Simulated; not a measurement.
# Zn interstitial in CaZnC₂O₆: how the atoms around it move

A Zn interstitial in CaZnC₂O₆, a crystal with space group R3̄: neutral, in a supercell of 81 atoms. The atoms were relaxed with PBEsol.

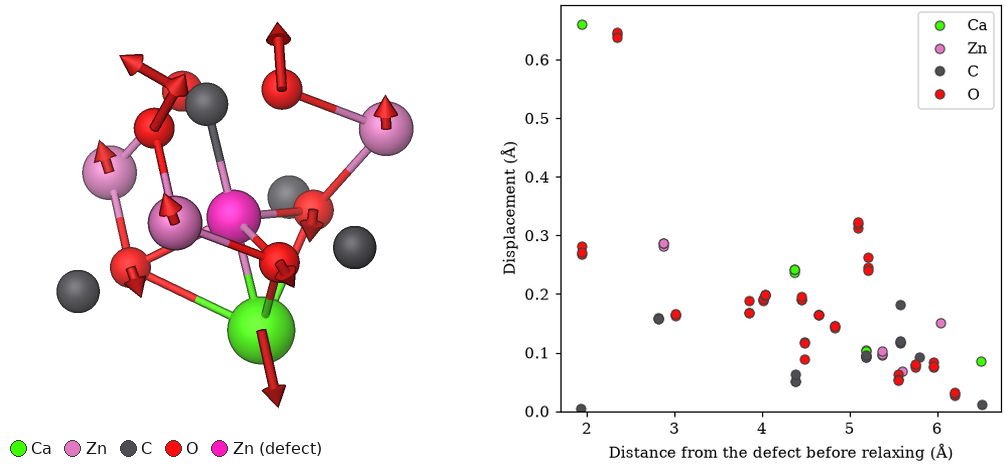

Left: the surroundings of the defect before relaxing, with arrows 2 times as long as the displacements. Right: how far each other atom moves.

The nearest neighbours of the Zn atom are one C, one Ca and three O. Some of them move toward it and others away: C from 1.93 Å to 1.87 Å; Ca from 1.93 Å to 2.65 Å; O from 1.94 Å to 2.00 Å. Most of their motion is sideways. Three O from farther out come as near as that, 2.70 Å away. The largest displacement of another atom is 0.66 Å; beyond 4.8 Å, half the shortest distance between a defect and its periodic image, no atom moves by more than 0.33 Å.

Measured cost: 4.5 min on 4 threads of Arm Neoverse V1, shared host (relaxation of atoms, PBEsol, Ca8Zn9C16O48, 81 atoms, k-mesh 1×1×1, cutoff 420 eV).
